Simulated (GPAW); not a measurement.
# Si K-edge XANES of BaAlSiH (P3m1), part 2 of 3

What does one-electron theory with a core hole give for the Si K edge of BaAlSiH (P3m1)?

GPAW 26.7.0; X-ray absorption from dipole matrix elements to empty bands, plane-wave PAW LDA.

So far. Step 2 (The field without a hole): The mesh shows a gap of 0.74 eV, so the hole is first treated in a charged cell, without the excited electron. Step 3 (Spectrum without a core hole, Si atom 2): Main maxima below 24 eV (height): 4.8 eV (1.25), 6.3 eV (1.43), 8.8 eV (1.48), 12.1 eV (1.12), 16.7 eV (1.03) and 21.6 eV (1.06). A K edge sees empty p states on the absorber.

### 5. Spectrum with FCH, Si atom 2

The holes are 6.8 Å apart. In GPAW the data set carries the hole's charge, so charge=0 means a charged cell and charge=-1 a neutral one. The excited electron is left out and a uniform background balances the charge. After the field has converged, empty bands are computed with the density fixed and the dipole matrix elements are summed.

xas.py reads:

```python
import numpy as np
from ase import Atoms
from ase.parallel import parprint, paropen
from gpaw import GPAW, PW, FermiDirac, Mixer, MixerDif, setup_paths
from gpaw.test import gen
setup_paths.insert(0, '.')
gen('Si', name='fch1s', xcname='LDA', corehole=(1, 0, 1), write_xml=True)
from gpaw.mpi import world
world.barrier()

atoms = Atoms('Ba3Si3Al3H3',
    cell=[[-2.16711376, 3.75355114, 5.262552],
     [-2.16711376, -3.75355114, 5.262552],
     [4.33422752, 0, 5.262552]],
    scaled_positions=[[0.00014533, 0.00014533, 0.00014533],
     [0.33347867, 0.33347867, 0.33347867],
     [0.666812, 0.666812, 0.666812],
     [0.51410233, 0.84743567, 0.180769],
     [0.84743567, 0.180769, 0.51410233],
     [0.180769, 0.51410233, 0.84743567],
     [0.15508267, 0.82174933, 0.488416],
     [0.488416, 0.15508267, 0.82174933],
     [0.82174933, 0.488416, 0.15508267],
     [0.04497, 0.71163667, 0.37830333],
     [0.37830333, 0.04497, 0.71163667],
     [0.71163667, 0.37830333, 0.04497]],
    pbc=True)
atoms.calc = calc = GPAW(legacy_gpaw=True, mode=PW(430, force_complex_dtype=True), xc='LDA', setups={3: 'fch1s'},
    kpts={'size': (3, 3, 3), 'gamma': True}, occupations=FermiDirac(0.02),
    charge=0, mixer=Mixer(0.1, 5, 50), maxiter=150,
    convergence={'density': 0.0001, 'eigenstates': 1e-6}, txt='scf.txt')
energy = atoms.get_potential_energy() + calc.get_reference_energy()
ef = calc.get_fermi_level()
out = dict(energy=energy, fermi=ef, forces=atoms.get_forces().tolist())
parprint(f'all-electron energy {energy:.4f} eV, Fermi level {ef:.4f} eV')
ev = np.array([[calc.get_eigenvalues(k, s) for k in range(len(calc.get_ibz_k_points()))] for s in range(calc.get_number_of_spins())])
out['homo'], out['lumo'], out['counts'] = ev[ev < ef].max(), ev[ev > ef].min(), sorted(set((ev < ef).sum((0, 2)).tolist()))
out['filled'] = (ev[:, 0] < ef).sum(1).tolist()

from ase.units import Ha
from gpaw.xas import dipole_matrix_elements
nb = int(calc.get_number_of_electrons() / 2) + 155
top, nb = nb, nb + 8 + nb // 12
nscf = calc.fixed_density(kpts={'size': (4, 4, 4), 'gamma': True}, nbands=nb,
    convergence={'bands': top, 'eigenstates': 5e-3}, maxiter=60, txt='nscf.txt')
cell = atoms.cell.array
ops = [cell.T @ U.T @ np.linalg.inv(cell.T) for U in nscf.wfs.kd.symmetry.op_scc]
filled = [27]  # bands filled in the ground state, by spin
E = np.arange(-6, 34, 0.1)
fwhm = np.interp(E, [4, 25], [0.9, 3.5])
Y, X, zero, highest = 0, 0, 1e9, 1e9
for spin in range(nscf.get_number_of_spins()):
    wfs = nscf.wfs
    mine = wfs.bd.get_slice()  # this rank's bands
    A = dipole_matrix_elements(wfs.setups[3])
    eps = np.zeros((wfs.kd.nibzkpts, nb))
    d = np.zeros((3, A.shape[1], wfs.kd.nibzkpts, nb), complex)
    for kpt in wfs.kpt_u:
        if kpt.s == spin and 3 in kpt.P_ani:
            eps[kpt.k, mine] = kpt.eps_n * Ha
            d[:, :, kpt.k, mine] = (kpt.weight * wfs.nspins / 2) ** 0.5 * np.inner(A, kpt.P_ani[3])
    world.sum(eps)
    world.sum(d)
    T = np.einsum('amkn,bmkn->abkn', d, d.conj()).real
    T = sum(np.einsum('ai,ijkn,bj->abkn', R, T, R) for R in ops) / len(ops)
    empty = np.ones_like(eps, bool) & (np.arange(nb) >= filled[spin])
    zero, highest = min(zero, eps[empty].min()), min(highest, eps[:, top - 1].min())
    lines = [(eps, T, empty)] if spin == 0 else lines + [(eps, T, empty)]
for eps, T, empty in lines:
    f = np.einsum('aakn->akn', T).reshape(3, -1)
    x = eps.ravel() - zero
    w = np.interp(x, E, fwhm) / 2.35482
    g = np.exp(-0.5 * ((E[:, None] - x) / w) ** 2) / (w * (2 * np.pi) ** 0.5)
    Y = Y + (f * empty.ravel()) @ g.T
    X = X + (f * ~empty.ravel()) @ g.T
out.update(E=E.round(2).tolist(), xas=Y.tolist(), xes=X.tolist(), zero=zero, valid=highest - zero, nk=len(eps), nb=nb)
for i in range(0, len(E), 10):
    parprint(f'{E[i]:7.2f}', *(f'{v:10.3e}' for v in Y[:, i]))
import json
with paropen('out.json', 'w') as f:
    json.dump(out, f)
```

Command:

```bash
$ OMP_NUM_THREADS=1 mpirun -n 4 gpaw python xas.py
```

Numbers of over 12 decimals in the logs are rounded to 6 here.

What it wrote:

```text
Input parameters:
  convergence: {density: 0.0001,
                eigenstates: 1e-06}
  kpts: {gamma: True,
         size: (3, 3, 3)}
  maxiter: 150
  mixer: {backend: pulay,
          beta: 0.1,
          method: separate,
          nmaxold: 5,
          weight: 50}
  mode: {ecut: 430.0,
         force_complex_dtype: True,
         name: pw}
  occupations: {fixmagmom: False,
                name: fermi-dirac,
                width: 0.02}
  setups: {3: fch1s}

Initialize ...

[... PAW data sets ...]

Reference energy: -704817.519527  # eV

Spin-paired calculation

[... convergence settings ...]
Symmetries present (total): 1
  [... symmetry matrices ...]

27 k-points: 3 x 3 x 3 Monkhorst-Pack grid
14 k-points in the irreducible part of the Brillouin zone
       k-points in crystal coordinates                weights
   0:     0.00000000    0.00000000    0.00000000          1/27
   1:     0.00000000    0.00000000    0.33333333          2/27
   2:     0.00000000    0.33333333   -0.33333333          2/27
   3:     0.00000000    0.33333333    0.00000000          2/27
   4:     0.00000000    0.33333333    0.33333333          2/27
   5:     0.33333333   -0.33333333   -0.33333333          2/27
   6:     0.33333333   -0.33333333    0.00000000          2/27
   7:     0.33333333   -0.33333333    0.33333333          2/27
   8:     0.33333333    0.00000000   -0.33333333          2/27
   9:     0.33333333    0.00000000    0.00000000          2/27
          ...
  13:     0.33333333    0.33333333    0.33333333          2/27

Wave functions: Plane wave expansion
  Cutoff energy: 430.000 eV
  Number of coefficients (min, max): 5187, 5231
  Pulay-stress correction: 0.000000 eV/Ang^3 (de/decut=0.000000)
  Using FFTW library
  Wavefunction extrapolation:
    Improved wavefunction reuse through dual PAW basis

Occupation numbers: Fermi-Dirac:
  width: 0.0200  # eV

Eigensolver
   Davidson(niter=2)

Densities:
  Coarse grid: 35*35*35 grid
  Fine grid: 70*70*70 grid
  Total Charge: 1.000000

Density mixing:
  Method: separate
  Backend: pulay
  Linear mixing parameter: 0.1
  old densities: 5
  Width of damping distribution: 1.1
  Damping of long wavelength oscillations: 50

[... Hamiltonian set-up ...]
Number of atoms: 12
Number of atomic orbitals: 42
Number of bands in calculation: 37
Number of valence electrons: 54
Bands to converge: occupied

... initialized

Initializing position-dependent things.

Density initialized from atomic densities
Creating initial wave functions:
  37 bands from LCAO basis set

              Ba

                Si
          Al        Al
        Si        Si
          H         H
            Al
              Ba
            H

              Ba

Atomic positions and initial magnetic moments

Positions:
   0 Ba     0.000000   -0.000000    0.002294    ( 0.0000,  0.0000,  0.0000)
   1 Ba    -0.000000   -0.000000    5.264847    ( 0.0000,  0.0000,  0.0000)
   2 Ba    -0.000000    0.000000   10.527398    ( 0.0000,  0.0000,  0.0000)
   3 Si    -2.167114   -1.251184    8.116471    ( 0.0000,  0.0000,  0.0000)
   4 Si    -0.000000    2.502367    8.116471    ( 0.0000,  0.0000,  0.0000)
   5 Si     2.167114   -1.251184    8.116471    ( 0.0000,  0.0000,  0.0000)
   6 Al     0.000000   -2.502367    7.710944    ( 0.0000,  0.0000,  0.0000)
   7 Al     2.167114    1.251184    7.710944    ( 0.0000,  0.0000,  0.0000)
   8 Al    -2.167114    1.251184    7.710944    ( 0.0000,  0.0000,  0.0000)
   9 H     -0.000000   -2.502367    5.972523    ( 0.0000,  0.0000,  0.0000)
  10 H      2.167114    1.251184    5.972523    ( 0.0000,  0.0000,  0.0000)
  11 H     -2.167114    1.251184    5.972523    ( 0.0000,  0.0000,  0.0000)

Unit cell:
           periodic     x           y           z      points  spacing
  1. axis:    yes   -2.167114    3.753551    5.262552    35     0.1718
  2. axis:    yes   -2.167114   -3.753551    5.262552    35     0.1718
  3. axis:    yes    4.334228    0.000000    5.262552    35     0.1718

  Lengths:   6.817623   6.817623   6.817623
  Angles:   66.811699  66.811699  66.811699

Effective grid spacing dv^(1/3) = 0.1816

iter:   1   -78.300894
iter:   2   -75.222536   -1.63  -0.78
iter:   3   -70.992384   -1.06  -0.85
iter:   4   -70.754394   -2.05  -1.20
iter:   5   -70.624637   -2.42  -1.37
iter:   6   -70.569493   -2.74  -1.66
iter:   7   -70.568526   -3.71  -1.98
iter:   8   -70.569045c  -3.49  -2.26
iter:   9   -70.563726c  -3.96  -2.39
iter:  10   -70.563698c  -5.24  -3.01
iter:  11   -70.563695c  -6.59c -3.13
iter:  12   -70.563658c  -6.03c -3.20
iter:  13   -70.563657c  -7.38c -3.58
iter:  14   -70.563652c  -7.03c -3.66
iter:  15   -70.563651c  -6.99c -3.95
iter:  16   -70.563650c  -7.82c -4.09c

Converged after 16 iterations.

Dipole moment: (0.076408, 0.055030, -2.750911) |e|*Ang

Energy contributions relative to reference atoms: (reference = -704817.519527)

Kinetic:        +16.947696
Potential:      -27.059719
External:        +0.000000
XC:             -60.182698
Entropy (-ST):   -0.000000
Local:           -0.268928
SIC:             +0.000000
--------------------------
Free energy:    -70.563650
Extrapolated:   -70.563650

Showing only first 2 kpts
 Kpt  Band  Eigenvalues  Occupancy
  0    25      5.10238    2.00000
  0    26      5.30090    2.00000
  0    27      6.65429    0.00000
  0    28      8.43829    0.00000

  1    25      5.16996    2.00000
  1    26      5.21450    2.00000
  1    27      7.42371    0.00000
[...]
Fermi level: 5.93693

Gap: 1.161 eV
Transition (v -> c):
  (s=0, k=13, n=26, [0.33, 0.33, 0.33]) -> (s=0, k=2, n=27, [0.00, 0.33, -0.33])
Direct/indirect transitions are different
Direct gap: 1.353 eV
Transition at: (s=0, k=0, n=26, [0.00, 0.00, 0.00])

Forces in eV/Ang:
  0 Ba   -0.01731   -0.07707   -0.02994
  1 Ba    0.07540    0.02354   -0.02993
  2 Ba   -0.05809    0.05353   -0.02991
  3 Si   -0.00001   -0.00000   -0.15160
  4 Si    0.00000    0.00000    0.12157
  5 Si   -0.00000   -0.00000    0.12460
  6 Al   -0.05514    0.03678   -0.03492
  7 Al    0.05943    0.02936   -0.03492
  8 Al   -0.00429   -0.06614   -0.03492
  9 H    -0.11285    0.07564    0.03386
 10 H     0.12194    0.05991    0.03386
 11 H    -0.00909   -0.13555    0.03386
Scalar-relativistic atomic LDA calculation for Si (Silicon, Z=14)
Core hole in 1s state (1s occupation: 1.0)
450 radial gridpoints.
|------------------------------------------------|
|------------------------------------------------|
[... the atom generator's iteration count ...]

Energy contributions:
-------------------------
Kinetic:     +220.780583
XC:           -16.024777
Potential:   -425.439960
-------------------------
Total:       -220.684154

state      eigenvalue         ekin         rmax
-----------------------------------------------
1s^1.0 :   -70.908741    95.421565        0.072
2s^2.0 :    -6.456485    14.802915        0.434
2p^6.0 :    -4.992185    14.606350        0.356
3s^2.0 :    -0.832237     2.282916        1.576
3p^2.0 :    -0.531202     1.774628        1.742
-----------------------------------------------
(units: Bohr and Hartree)

Generating PAW setup
Kinetic energy of the core from tauc = 213.098295
Cutoffs:
rc(s)=2.000
rc(p)=2.000
rc(d)=2.000
rc(vbar)=1.800
rc(comp)=2.000
rc(nct)=2.000

Kinetic energy of the core states: 212.665494
Charge: 1.0
Core electrons: 9.0
Valence electrons: 4.0
Pseudo-core charge: 0.076274
Shape function alpha=2.500
Pseudo-electron charge 4.459138
state    eigenvalue         norm
--------------------------------
3s(2) :    -0.832237     1.189334
*s    :     0.167763
3p(2) :    -0.531202     1.002098
*p    :     0.468798
*d    :     0.000000
--------------------------------

Diagonalizing with gridspacing h=0.050

state   all-electron     PAW
-------------------------------
3s:      -0.832237    -0.832487
3p:      -0.531202    -0.531501
*d:                   -0.147046
*f:                   -0.019078
-------------------------------
all-electron energy -704888.0832 eV, Fermi level 5.9369 eV
[...]
31.00  3.559e-06  3.559e-06  4.821e-06
  32.00  3.567e-06  3.567e-06  4.690e-06
  33.00  3.507e-06  3.506e-06  4.445e-06
```

It took 2.4 min on 4 MPI ranks of Intel Xeon Platinum 8488C (Sapphire Rapids), shared host; peak memory 0.56 GiB.

The Si K spectrum, Si atom 2, full core hole (charged cell) (energy from the lowest empty level; intensity scaled to a mean of 1 over the first 20 eV; polarised curves are means over the symmetry-equivalent atoms):

| E (eV) | isotropic | ε ⊥ c | ε ∥ c |
| --- | --- | --- | --- |
| -2.0 | 0.00 | 0.00 | 0.00 |
| -0.5 | 0.02 | 0.01 | 0.02 |
| 1.0 | 0.69 | 0.78 | 0.50 |
| 2.5 | 1.20 | 1.36 | 0.88 |
| 4.0 | 1.42 | 1.44 | 1.38 |
| 5.5 | 1.36 | 1.19 | 1.70 |
| 7.0 | 1.20 | 1.21 | 1.20 |
| 8.5 | 1.11 | 1.23 | 0.87 |
| 10.0 | 0.91 | 1.05 | 0.63 |
| 11.5 | 0.85 | 0.89 | 0.76 |
| 13.0 | 0.79 | 0.78 | 0.82 |
| 14.5 | 0.88 | 0.90 | 0.84 |
| 16.0 | 0.87 | 0.87 | 0.87 |
| 17.5 | 0.91 | 0.92 | 0.89 |
| 19.0 | 0.88 | 0.95 | 0.73 |
| 20.5 | 0.89 | 0.98 | 0.72 |
| 22.0 | 0.86 | 0.91 | 0.77 |
| 23.5 | 0.75 | 0.75 | 0.77 |
| 25.0 | 0.66 | 0.62 | 0.74 |
| 26.5 | 0.67 | 0.61 | 0.79 |
| 28.0 | 0.73 | 0.64 | 0.89 |
| 29.5 | 0.75 | 0.66 | 0.94 |

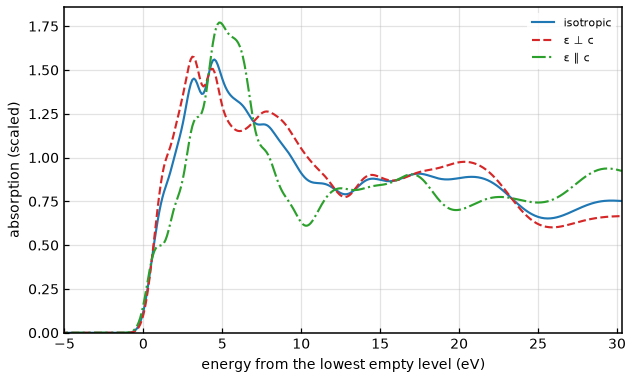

The Si K edge, Si atom 2, full core hole (charged cell): main maxima at 3.2, 4.5 and 17.4 eV.

Main maxima below 24 eV (height): 3.2 eV (1.45), 4.5 eV (1.56) and 17.4 eV (0.91). 

The hole costs E(hole) − E(ground) = 1836.23 eV, and the lowest empty level of the hole cell on the spectrum's mesh lies at 6.35 eV, which puts the zero at 1842.58 eV. One term is added: -14.86 eV, since the hole is spin-paired here and a spin-polarised one costs that much less in the free atom (computed apart). The photon energy is then 1827.72 eV. The tabulated edge of the element is 1839 eV. The functional and the charged cell's background leave an error in such absolute values: in the free atom LDA prices this hole 7.8 eV below PBE (computed apart), and PBE is itself good to a few eV.

### 6. Excitation energy, Si atom 2

With the excited electron kept in the cell the system stays neutral, and the energy difference is an excitation energy by itself. In a small cell that electron takes up a good share of the lowest empty band, or all of one, which shifts the value from the true onset.

Changed against the first core-hole run: core hole to XCH, with the smearing that suits a partly filled band.

scf.py reads:

```python
import numpy as np
from ase import Atoms
from ase.parallel import parprint, paropen
from gpaw import GPAW, PW, FermiDirac, Mixer, MixerDif, setup_paths
from gpaw.test import gen
setup_paths.insert(0, '.')
gen('Si', name='fch1s', xcname='LDA', corehole=(1, 0, 1), write_xml=True)
from gpaw.mpi import world
world.barrier()

atoms = Atoms('Ba3Si3Al3H3',
    cell=[[-2.16711376, 3.75355114, 5.262552],
     [-2.16711376, -3.75355114, 5.262552],
     [4.33422752, 0, 5.262552]],
    scaled_positions=[[0.00014533, 0.00014533, 0.00014533],
     [0.33347867, 0.33347867, 0.33347867],
     [0.666812, 0.666812, 0.666812],
     [0.51410233, 0.84743567, 0.180769],
     [0.84743567, 0.180769, 0.51410233],
     [0.180769, 0.51410233, 0.84743567],
     [0.15508267, 0.82174933, 0.488416],
     [0.488416, 0.15508267, 0.82174933],
     [0.82174933, 0.488416, 0.15508267],
     [0.04497, 0.71163667, 0.37830333],
     [0.37830333, 0.04497, 0.71163667],
     [0.71163667, 0.37830333, 0.04497]],
    pbc=True)
atoms.calc = calc = GPAW(legacy_gpaw=True, mode=PW(430, force_complex_dtype=True), xc='LDA', setups={3: 'fch1s'},
    kpts={'size': (3, 3, 3), 'gamma': True}, occupations=FermiDirac(0.04),
    charge=-1, mixer=Mixer(0.1, 5, 50), maxiter=150,
    convergence={'density': 0.0001, 'eigenstates': 1e-6}, txt='scf.txt')
energy = atoms.get_potential_energy() + calc.get_reference_energy()
ef = calc.get_fermi_level()
out = dict(energy=energy, fermi=ef, forces=atoms.get_forces().tolist())
parprint(f'all-electron energy {energy:.4f} eV, Fermi level {ef:.4f} eV')
ev = np.array([[calc.get_eigenvalues(k, s) for k in range(len(calc.get_ibz_k_points()))] for s in range(calc.get_number_of_spins())])
out['homo'], out['lumo'], out['counts'] = ev[ev < ef].max(), ev[ev > ef].min(), sorted(set((ev < ef).sum((0, 2)).tolist()))
out['filled'] = (ev[:, 0] < ef).sum(1).tolist()
import json
with paropen('out.json', 'w') as f:
    json.dump(out, f)
```

Command:

```bash
$ OMP_NUM_THREADS=1 mpirun -n 4 gpaw python scf.py
```

What it wrote:

```text
Input parameters:
  charge: -1
  convergence: {density: 0.0001,
                eigenstates: 1e-06}
  kpts: {gamma: True,
         size: (3, 3, 3)}
  maxiter: 150
  mixer: {backend: pulay,
          beta: 0.1,
          method: separate,
          nmaxold: 5,
          weight: 50}
  mode: {ecut: 430.0,
         force_complex_dtype: True,
         name: pw}
  occupations: {fixmagmom: False,
[...]
3s(2) :    -0.832237     1.189334
*s    :     0.167763
3p(2) :    -0.531202     1.002098
*p    :     0.468798
*d    :     0.000000
--------------------------------

Diagonalizing with gridspacing h=0.050

state   all-electron     PAW
-------------------------------
3s:      -0.832237    -0.832487
3p:      -0.531202    -0.531501
*d:                   -0.147046
*f:                   -0.019078
-------------------------------
all-electron energy -704881.4528 eV, Fermi level 6.6788 eV
[key lines of the parts left out:]
Converged after 16 iterations.
Dipole moment: (0.074267, 0.044897, -2.804649) |e|*Ang
Free energy:    -63.948073
Fermi level: 6.67883
```

Wall time 18 s (4 MPI ranks); peak memory 0.27 GiB; 73 s of CPU time.

The total-energy difference is 1842.86 eV. With the free-atom term of -14.86 eV for this edge, the photon energy is 1828.00 eV.

### 7. Cell without a hole, the energy reference

The cell and mesh change for the next run, so it gets a reference energy of its own.

scf.py reads:

```python
import numpy as np
from ase import Atoms
from ase.parallel import parprint, paropen
from gpaw import GPAW, PW, FermiDirac, Mixer, MixerDif, setup_paths
from gpaw.test import gen
setup_paths.insert(0, '.')
gen('Si', name='nch1s', xcname='LDA', corehole=(1, 0, 0), write_xml=True)
from gpaw.mpi import world
world.barrier()

atoms = Atoms('BaSiAlH',
    cell=[[2.16711376, -3.75355114, 0],
     [-2.16711376, -3.75355114, 0],
     [0, 0, -5.262552]],
    scaled_positions=[[0, 0, 0.999564],
     [0.66666667, 0.66666667, 0.457693],
     [0.33333333, 0.33333333, 0.534752],
     [0.33333333, 0.33333333, 0.86509]],
    pbc=True)
atoms.calc = calc = GPAW(legacy_gpaw=True, mode=PW(430, force_complex_dtype=True), xc='LDA', setups={1: 'nch1s'},
    kpts={'size': (5, 5, 4), 'gamma': True}, occupations=FermiDirac(0.02),
    charge=0, mixer=Mixer(0.1, 5, 50), maxiter=150,
    convergence={'density': 0.0001, 'eigenstates': 1e-6}, txt='scf.txt')
energy = atoms.get_potential_energy() + calc.get_reference_energy()
ef = calc.get_fermi_level()
out = dict(energy=energy, fermi=ef, forces=atoms.get_forces().tolist())
parprint(f'all-electron energy {energy:.4f} eV, Fermi level {ef:.4f} eV')
ev = np.array([[calc.get_eigenvalues(k, s) for k in range(len(calc.get_ibz_k_points()))] for s in range(calc.get_number_of_spins())])
out['homo'], out['lumo'], out['counts'] = ev[ev < ef].max(), ev[ev > ef].min(), sorted(set((ev < ef).sum((0, 2)).tolist()))
out['filled'] = (ev[:, 0] < ef).sum(1).tolist()
import json
with paropen('out.json', 'w') as f:
    json.dump(out, f)
```

What it wrote:

```text
Input parameters:
  convergence: {density: 0.0001,
                eigenstates: 1e-06}
  kpts: {gamma: True,
         size: (5, 5, 4)}
  maxiter: 150
  mixer: {backend: pulay,
          beta: 0.1,
          method: separate,
          nmaxold: 5,
          weight: 50}
  mode: {ecut: 430.0,
         force_complex_dtype: True,
         name: pw}
  occupations: {fixmagmom: False,
                name: fermi-dirac,
[...]
3s(2) :    -0.399754     1.114161
*s    :     0.600246
3p(2) :    -0.152955     1.005401
*p    :     0.847045
*d    :     0.000000
--------------------------------

Diagonalizing with gridspacing h=0.050

state   all-electron     PAW
-------------------------------
3s:      -0.399754    -0.399911
3p:      -0.152955    -0.153089
*d:                    0.032715
*f:                    0.069217
-------------------------------
all-electron energy -235574.7534 eV, Fermi level 6.0209 eV
[key lines of the parts left out:]
Converged after 15 iterations.
Dipole moment: (-0.000000, 0.455132, -0.383211) |e|*Ang
Free energy:    -17.716354
Fermi level: 6.02091
```

Run time: 6.1 s. Hardware: 4 MPI ranks; peak memory 0.19 GiB; 23 s of CPU time.

[end of part 2 of 3]

[Banner, clock and machine lines of the logs are left out without a mark of their own.]

[Logs are printed without paths, hosts, clocks, repeated set-up lines and the standing remarks that a program may print on its own settings, such as how far it seeks lower states.]

[Hosts, paths, dates, database ids (printed as entryN), source tags and the programs' standing remarks are cut or masked in the printed files.]

[Lists of maxima count a maximum above −3 eV only where it reaches 4 % of the highest in the window and stands out from its surroundings by 2 % of it (1.5 % where it reaches 55 %); shoulders and weaker maxima are passed over, and of the rest the first, up to two pre-edge ones and the few strongest are named.]
